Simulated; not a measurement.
# How the valence spectrum of BaS changes with photon energy

BaS (space group Fm3̄m, No. 225), a = 6.388 Å. Computed with LDA (a plane-wave cutoff of 420 eV and 8 × 8 × 8 k-points); the density of states was taken on 14 × 14 × 14 k-points. Each shell's density of states is weighted with its atomic cross section and its angular factor (linearly polarised light, analyser at 0°) and broadened (Gaussian of 0.3 eV, Lorentzian of 0.05 eV growing by 0.08 eV per eV of depth).

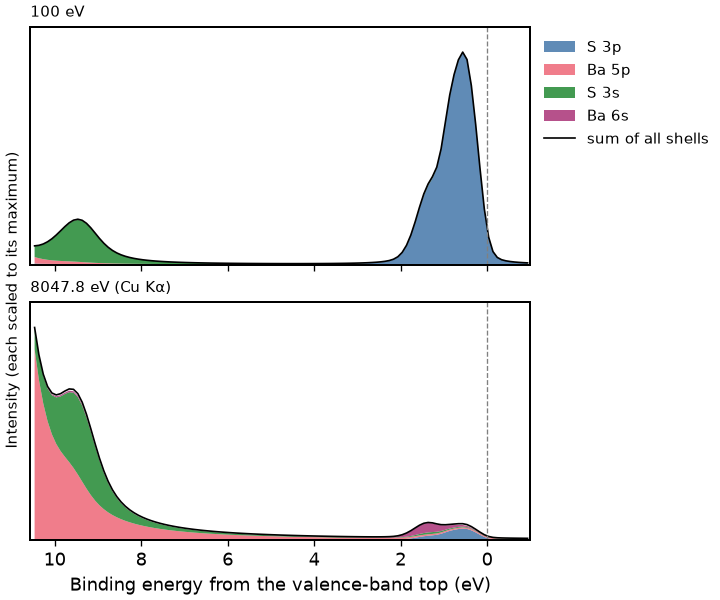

At 100 eV the plotted intensity is mainly S 3p (77 %) with S 3s (20 %). At 8047.8 eV the plotted intensity is a mix of Ba 5p (57 %) and S 3s (33 %). The share of Ba 5p grows the most on going to the higher photon energy. Between 100 and 8047.8 eV the cross section per electron falls by a factor of 150000 for S 3p and of 1300 for Ba 5p. Other strong lines lie outside the plot: Ba 5p at 11.2 eV (with 8047.8 eV photons) and Ba 5s at 26.0 eV (with 8047.8 eV photons). Spin–orbit coupling, left out here, splits the Ba 5p line. With the lifetime broadening chosen here, their tails reach into the plot and count in the shares.

Measured spectra hold satellites and a background too, and their peaks are shifted by self-energy effects. Spin–orbit coupling is left out; it splits the Ba 5p level in two, over 1 eV apart.

Run time: 2.1 s on 4 threads of Intel Xeon at 2.60GHz (Ice Lake), shared host (SCF, bands and DOS, LDA, BaS, 2 atoms, k-mesh 8×8×8, cutoff 420 eV, dense mesh 14×14×14).
